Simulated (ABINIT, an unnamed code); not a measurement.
# AlP (F-43m): G0W0 with ABINIT, start to end, part 2 of 2

Wanted: ground state, empty states, screening and self-energy for AlP (F-43m).

ABINIT 10.8.3; PBE and many-body steps on it, plane waves. Known limits of the many-body steps: not at the basis limit.

So far. Step 2 (Ground state): The gap is indirect, with the least direct gap 1.64 eV higher. Step 3 (Bands along the symmetry lines): The gap is 1.588 eV, as in the run before at this level.

## Step 4: Empty states on the mesh, 6×6×6 mesh, 236 bands

Level of this step: DFT, PBE, plane waves, norm-conserving pseudopotentials (ABINIT).

The sums over transitions need many empty states on a uniform mesh; this step solves for them.

Input file run.abi:

```
acell 3*1.0 Angstrom
rprim 
  -0.000000000000 2.736483713000 2.736483713000
  2.736483713000 -0.000000000000 2.736483713000
  2.736483713000 2.736483713000 -0.000000000000
ntypat 2
znucl 13 15
natom 2
typat 1 2
xred 
  0.000000000000 0.000000000000 0.000000000000
  0.750000000000 0.750000000000 0.750000000000
pp_dirpath "pseudos"
pseudos "Al.upf, P.upf"
ecut 18
ngkpt 6 6 6
nshiftk 1
shiftk 0 0 0
kptopt 1
chksymbreak 0
irdden 1
istwfk *1
nband 236
prtvol 0
optdriver 6
gwr_task "HDIAGO"
paral_kgb 0
occopt 1
indata_prefix "in"
outdata_prefix "out"
tmpdata_prefix "tmp"
```

The run is started by

```sh
$ OMP_NUM_THREADS=1 mpirun -n 4 abinit run.abi > log
```

Numbers of over 12 decimals in the logs are rounded to 6 here.

Log:

```text
[banner, memory and clock lines left out]
.Version 10.8.3 of ABINIT. v10.8.2 released Aug 2026.

 Symmetries : space group F-4 3 m (#216); Bravais cF (face-center cubic)
[... echo of the input left out ...]
== DATASET  1 ==================================================================
-   mpi_nproc: 4, omp_nthreads: 1 (-1 if OMP is not activated)

--- !DatasetInfo
iteration_state: {dtset: 1, }
dimensions: {natom: 2, nkpt: 16, mband: 236, nsppol: 1, nspinor: 1, nspden: 1, mpw: 1018, }
cutoff_energies: {ecut:  18.0, pawecutdg:  -1.0, }
electrons: {nelect:   8.00000000E+00, charge:   0.00000000E+00, occopt:   1.00000000E+00, tsmear:   1.00000000E-02, }

.Using double precision arithmetic; gwpc =  8

- Reading GS density from: in_DEN

--- Pseudopotential description ------------------------------------------------
- Al Generated using ONCVPSP code by D. R. Hamann
- 13.00000   3.00000  171031                  znucl, zion, pspdat
12 -101130 2 -1 1876                          pspcod,pspxc,lmax,lloc,mmax
     nproj     2     2     2
  pspatm : epsatm=    4.08140545
         --- l  ekb(1:nproj) -->
             0    5.126667    0.728291
             1    7.287548    0.832437
             2   -2.770497   -0.637722
 pspatm: atomic psp has been read  and splines computed

- P Generated using ONCVPSP code by D. R. Hamann
- 15.00000   5.00000  171031                  znucl, zion, pspdat
12 -101130 2 -1 1298                          pspcod,pspxc,lmax,lloc,mmax
     nproj     2     2     2
  pspatm : epsatm=    8.05910421
         --- l  ekb(1:nproj) -->
             0    6.598722    1.052341
             1    3.369366    0.884600
             2   -3.154982   -0.827415
 pspatm: atomic psp has been read  and splines computed

   9.71240773E+01                                ecore*ucvol(ha*bohr**3)

 Total charge density [el/Bohr^3]
)     Maximum=    1.2301E-01  at reduced coord.    0.8000    0.8333    0.8333
)     Minimum=    1.5262E-03  at reduced coord.    0.0000    0.0000    0.0000
   Integrated=    8.0000E+00

 === KS gaps after direct diagonalization ===
 Indirect band gap semiconductor
 Fundamental gap:     1.587 (eV)
   VBM:     3.774 (eV) at k: [ 0.0000E+00,  0.0000E+00,  0.0000E+00]
   CBM:     5.362 (eV) at k: [ 5.0000E-01,  5.0000E-01,  0.0000E+00]
 Direct gap:         3.223 (eV) at k: [ 0.0000E+00,  0.0000E+00,  0.0000E+00]

== END DATASET(S) ==============================================================

 -outvars: echo values of variables after computation  --------
           etotal      0.0000000000E+00
            nband         236
             nkpt          16
          spgroup         216
 [... the other variables as echoed above ...]

 Calculation completed.
```

Numbers from this step:

* gap: 1.587 eV
* k of the valence top: 0, 0, 0
* k of the conduction bottom: 0.5, 0.5, 0
* least direct gap: 3.223 eV
* k points computed: 16
* lowest point of the top converged band, above the valence top: 166.8560 eV

On this mesh the gap is 1.587 eV.

## Step 5: Screening, 6×6×6 mesh, 228 bands, screening to 239.5 eV

The RPA dielectric matrix is built and inverted for each q.

This step: RPA screening on PBE, plane waves, norm-conserving pseudopotentials.

run.abi, as its differences from that of step 4:

```diff
@@ -20,10 +20,11 @@
 chksymbreak 0
-irdden 1
 istwfk *1
-nband 236
-prtvol 0
-optdriver 6
-gwr_task "HDIAGO"
-paral_kgb 0
 occopt 1
+irdwfk 1
+optdriver 3
+nband 228
+ecuteps 8.8
+inclvkb 2
+awtr 1
+symchi 1
 indata_prefix "in"
```

Log:

```text
.Version 10.8.3 of ABINIT. v10.8.2 released Aug 2026.

 Symmetries : space group F-4 3 m (#216); Bravais cF (face-center cubic)
[... echo of the input left out ...]
== DATASET  1 ==================================================================
-   mpi_nproc: 4, omp_nthreads: 1 (-1 if OMP is not activated)

--- !DatasetInfo
iteration_state: {dtset: 1, }
dimensions: {natom: 2, nkpt: 16, mband: 228, nsppol: 1, nspinor: 1, nspden: 1, mpw: 1018, }
cutoff_energies: {ecut:  18.0, pawecutdg:  -1.0, }
electrons: {nelect:   8.00000000E+00, charge:   0.00000000E+00, occopt:   1.00000000E+00, tsmear:   1.00000000E-02, }

 SCREENING: Calculation of the susceptibility and dielectric matrices

 Based on a program developped by R.W. Godby, V. Olevano, G. Onida, and L. Reining.
 Incorporated in ABINIT by V. Olevano, G.-M. Rignanese, and M. Torrent.
.Using double precision arithmetic ; gwpc =  8

[... cell and pseudopotentials left out ...]
--------------------------------------------------------------------------------

 ==== K-mesh for the wavefunctions ====
 Number of points in the irreducible wedge :    16
[... list of points left out ...]
 Together with 24 symmetry operations and time-reversal symmetry
 yields   216 points in the full Brillouin Zone.

 ==== Q-mesh for the screening function ====
 Number of points in the irreducible wedge :    16
[... list of points left out ...]
 Together with 24 symmetry operations and time-reversal symmetry
 yields   216 points in the full Brillouin Zone.

 setmesh: FFT mesh size selected  =    24x   24x   24
          total number of points  =        13824

 vcoul_init : cutoff-mode = AUXILIARY_FUNCTION
 q-points for optical limit:   1
     1)      0.000010    0.000020    0.000030

- screening: taking advantage of time-reversal symmetry
- Maximum band index for partially occupied states nbvw = 4
- Remaining bands to be divided among processors   nbcw = 224
- Number of bands treated by each node ~56

 Number of electrons calculated from density =    8.0000; Expected =    8.0000
 average of density, n =  0.028926
 r_s =    2.0209
 omega_plasma =   16.4058 [eV]

 calculating chi0 at frequencies [eV] :
  1    0.000000E+00    0.000000E+00
  2    0.000000E+00    1.640582E+01

--------------------------------------------------------------------------------
  q-point number  1        q = ( 0.000000, 0.000000, 0.000000) [r.l.u.]
--------------------------------------------------------------------------------
[... chi0 elements left out ...]
 For q-point:  0.000010 0.000020 0.000030
  dielectric constant =   8.3297
  dielectric constant without local fields =   9.5864

  Average fulfillment of the sum rule on Im[epsilon] for q-point    1 :     93.90  [%]
[... wings left out ...]
  q-point number  2        q = ( 0.166667, 0.000000, 0.000000) [r.l.u.]
--------------------------------------------------------------------------------
[... chi0 elements left out ...]
  Average fulfillment of the sum rule on Im[epsilon] for q-point    2 :     94.70  [%]

 [... 14 further q-points ...]
```

Numbers from this step:

```yaml
eps_infinity_with_local_fields_on_this_mesh_along_the_program_s_q_direction: 8.330
the_same_without_local_fields: 9.586
plasma_frequency: 16.41 eV
plane_waves_in_the_screening_matrix: 331
```

Local fields lower ε∞ by 13 %.

## Step 6: Self-energy, 6×6×6 mesh, 228 bands, screening to 239.5 eV

The self-energy is evaluated for the states that the input lists, and the levels follow from it, in one-shot runs by the linearised quasiparticle equation.

This step: G0W0 on PBE, plane waves, norm-conserving pseudopotentials.

run.abi, as its differences from that of step 5:

```diff
@@ -23,8 +23,17 @@
 irdwfk 1
-optdriver 3
+optdriver 4
 nband 228
+gwcalctyp 0
+ecutsigx 18
+symsigma 1
+nkptgw 2
+kptgw 
+  0.0000000000 0.0000000000 0.0000000000
+  0.5000000000 0.5000000000 0.0000000000
+bdgw 
+  2 8
+  3 6
 ecuteps 8.8
-inclvkb 2
-awtr 1
-symchi 1
+irdscr 1
+ppmodel 1
 indata_prefix "in"
```

Log:

```text
.Version 10.8.3 of ABINIT. v10.8.2 released Aug 2026.

 Symmetries : space group F-4 3 m (#216); Bravais cF (face-center cubic)
[... echo of the input left out ...]
== DATASET  1 ==================================================================
-   mpi_nproc: 4, omp_nthreads: 1 (-1 if OMP is not activated)

--- !DatasetInfo
iteration_state: {dtset: 1, }
dimensions: {natom: 2, nkpt: 16, mband: 228, nsppol: 1, nspinor: 1, nspden: 1, mpw: 1018, }
cutoff_energies: {ecut:  18.0, pawecutdg:  -1.0, }
electrons: {nelect:   8.00000000E+00, charge:   0.00000000E+00, occopt:   1.00000000E+00, tsmear:   1.00000000E-02, }

 SIGMA: Calculation of the GW corrections

 Based on a program developped by R.W. Godby, V. Olevano, G. Onida, and L. Reining.
 Incorporated in ABINIT by V. Olevano, G.-M. Rignanese, and M. Torrent.
.Using double precision arithmetic ; gwpc =  8

[... cell and pseudopotentials left out ...]
--------------------------------------------------------------------------------

 ==== K-mesh for the wavefunctions ====
 Number of points in the irreducible wedge :    16
[... list of points left out ...]
 Together with 24 symmetry operations and time-reversal symmetry
 yields   216 points in the full Brillouin Zone.

 ==== Q-mesh for screening function ====
 Number of points in the irreducible wedge :    16
[... list of points left out ...]
 Together with 24 symmetry operations and time-reversal symmetry
 yields   216 points in the full Brillouin Zone.

 vcoul_init : cutoff-mode = AUXILIARY_FUNCTION
 q-points for optical limit:   1
     1)      0.000010    0.000020    0.000030
 setmesh: FFT mesh size selected  =    27x   27x   27
          total number of points  =        19683

 Number of electrons calculated from density =    8.0000; Expected =    8.0000
 average of density, n =  0.028926
 r_s =    2.0209
 omega_plasma =   16.4058 [eV]

 === KS Band Gaps ===
  >>>> For spin  1
   Minimum direct gap =   3.2230 [eV], located at k-point      :   0.0000  0.0000  0.0000
   Fundamental gap    =   1.5875 [eV], Top of valence bands at :   0.0000  0.0000  0.0000
                                       Bottom of conduction at :   0.5000  0.5000  0.0000
 SIGMA fundamental parameters:
 PLASMON POLE MODEL  1
 number of plane-waves for SigmaX                  965
 number of plane-waves for SigmaC and W            331
 number of plane-waves for wavefunctions           965
 number of bands                                   228
 number of independent spin polarizations            1
 number of spinorial components                      1
 number of k-points in IBZ                          16
 number of q-points in IBZ                          16
 number of symmetry operations                      24
 number of k-points in BZ                          216
 number of q-points in BZ                          216
 number of frequencies for dSigma/dE                 9
 frequency step for dSigma/dE [eV]                0.25
 number of omega for Sigma on real axis              0
 max omega for Sigma on real axis  [eV]           0.00
 zcut for avoiding poles [eV]                     0.10

 EPSILON^-1 parameters (SCR file):
 dimension of the eps^-1 matrix on file            331
 dimension of the eps^-1 matrix used               331
 number of plane-waves for wavefunctions           965
 number of bands                                   228
 number of q-points in IBZ                          16
 number of frequencies                               2
 number of real frequencies                          1
 number of imag frequencies                          1

 matrix elements of self-energy operator (all in [eV])

 Perturbative Calculation

--- !SelfEnergy_ee
iteration_state: {dtset: 1, }
kpoint     : [   0.000,    0.000,    0.000, ]
spin       : 1
KS_gap     :    3.223
QP_gap     :    4.132
Delta_QP_KS:    0.909
data: !SigmaeeData |
     Band     E0 <VxcDFT>   SigX SigC(E0)      Z dSigC/dE  Sig(E)    E-E0       E
        2   3.774 -11.875 -14.037   1.092   0.764  -0.309 -12.692  -0.818   2.956
        3   3.774 -11.875 -14.037   1.092   0.764  -0.309 -12.692  -0.818   2.956
        4   3.774 -11.875 -14.037   1.092   0.764  -0.309 -12.692  -0.818   2.956
        5   6.997 -10.060  -5.680  -4.264   0.778  -0.285  -9.969   0.091   7.088
        6   8.322  -9.522  -4.977  -4.332   0.775  -0.290  -9.357   0.165   8.487
        7   8.322  -9.522  -4.977  -4.332   0.775  -0.290  -9.357   0.165   8.487
        8   8.322  -9.522  -4.977  -4.332   0.775  -0.290  -9.357   0.165   8.487

--- !SelfEnergy_ee
iteration_state: {dtset: 1, }
kpoint     : [   0.500,    0.500,    0.000, ]
spin       : 1
KS_gap     :    3.678
QP_gap     :    4.594
Delta_QP_KS:    0.916
data: !SigmaeeData |
     Band     E0 <VxcDFT>   SigX SigC(E0)      Z dSigC/dE  Sig(E)    E-E0       E
        3   1.684 -10.943 -13.997   1.847   0.753  -0.328 -11.852  -0.909   0.775
        4   1.684 -10.943 -13.997   1.847   0.753  -0.328 -11.852  -0.909   0.775
        5   5.362  -8.272  -4.607  -3.657   0.793  -0.261  -8.265   0.007   5.368
        6   6.246  -8.990  -5.063  -3.772   0.789  -0.267  -8.868   0.122   6.368

== END DATASET(S) ==============================================================
================================================================================

 -outvars: echo values of variables after computation  --------
           etotal      0.0000000000E+00
            nband         228
             nkpt          16
          spgroup         216
 [... the other variables as echoed above ...]

 Calculation completed.
```

This step gave:

| Item | Value |
| --- | --- |
| G0W0 gap on the points computed | 2.412 eV |
| starting gap on the mesh | 1.587 eV |
| k of the valence top | 0, 0, 0 |
| k of the conduction bottom | 0.5, 0.5, 0 |
| Z at the valence top | 0.764 |
| Z at the conduction bottom | 0.793 |
| least direct G0W0 gap on the computed points | 4.132 eV |

The gap on the mesh goes from 1.59 eV to 2.41 eV, a correction of +0.82 eV.

Limits: finite bands, cutoff and mesh. v1 is the top filled band, c1 the lowest empty one. The levels before and after the correction (eV, zero at the valence-band top of each column):

```csv
,conduction bottom,valence top
Kohn-Sham,1.59,0.00
G0W0,2.41,0.00
```

```csv
,level,energy (eV)
Kohn-Sham,Γ v3-v1,0.000
Kohn-Sham,Γ c1,3.223
Kohn-Sham,Γ c2-c4,4.548
Kohn-Sham,(0.5 0.5 0) v2-v1,-2.091
Kohn-Sham,(0.5 0.5 0) c1,1.587
Kohn-Sham,(0.5 0.5 0) c2,2.472
G0W0,Γ v3-v1,0.000
G0W0,Γ c1,4.132
G0W0,Γ c2-c4,5.531
G0W0,(0.5 0.5 0) v2-v1,-2.181
G0W0,(0.5 0.5 0) c1,2.412
G0W0,(0.5 0.5 0) c2,3.412
```

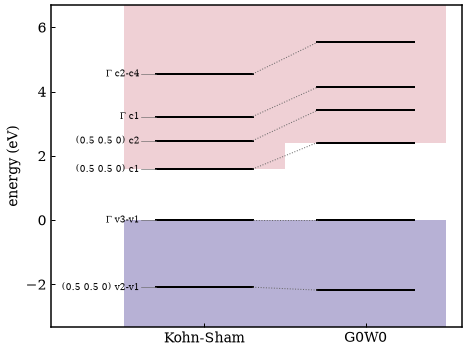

Levels before and after the correction. Shaded: valence and conduction bands.

## Step 8: What came out

```
PBE gap              : 1.59 eV, indirect
G0W0 gap on the mesh : 2.41 eV
GW settings          : 6×6×6 mesh, 228 bands, screening to 239.5 eV, Godby-Needs plasmon pole
known limits         : not at the basis limit
```

What this shows: G0W0 moves the gap on the mesh from 1.59 eV to 2.41 eV (+0.82 eV), with Z of 0.76 and 0.79 at the edges. Local fields lower the RPA ε∞ on this mesh from 9.59 to 8.33. Only 2 of the mesh's irreducible points were corrected, so a valley elsewhere could overtake. The dearest step here is «screening». Bands and cutoff are finite, so the gap is not at the basis limit. The miss can reach some tenths of an eV and take either sign; the mesh is an error of its own. In the G0W0 run levels were corrected at 2 k points alone, so a gap called «on the mesh» is the least over those, and an edge elsewhere would be missed.

[Paths, hosts, dates, memory and timing lines, banners, echoed tables and standing remarks are left out of the program output.]

[Logs are printed without paths, hosts, clocks, repeated set-up lines and the standing remarks that a program may print on its own settings, such as how far it seeks lower states.]

[Runs of the session that timed out or met a known fault of the program may be left out.]

[Hosts, paths, dates, database ids (printed as entryN), source tags and the programs' standing remarks are cut or masked in the printed files.]

[G0W0 gaps are taken among the corrected bands and points alone; a level outside them can change the order at an edge.]

[Where the unnamed code stands beside ABINIT at settings called matched, ABINIT's density can come from a denser mesh and the files from another edition; pairs whose starting gaps differed by over 0.03 eV were left out, so agreement reads better than it is.]
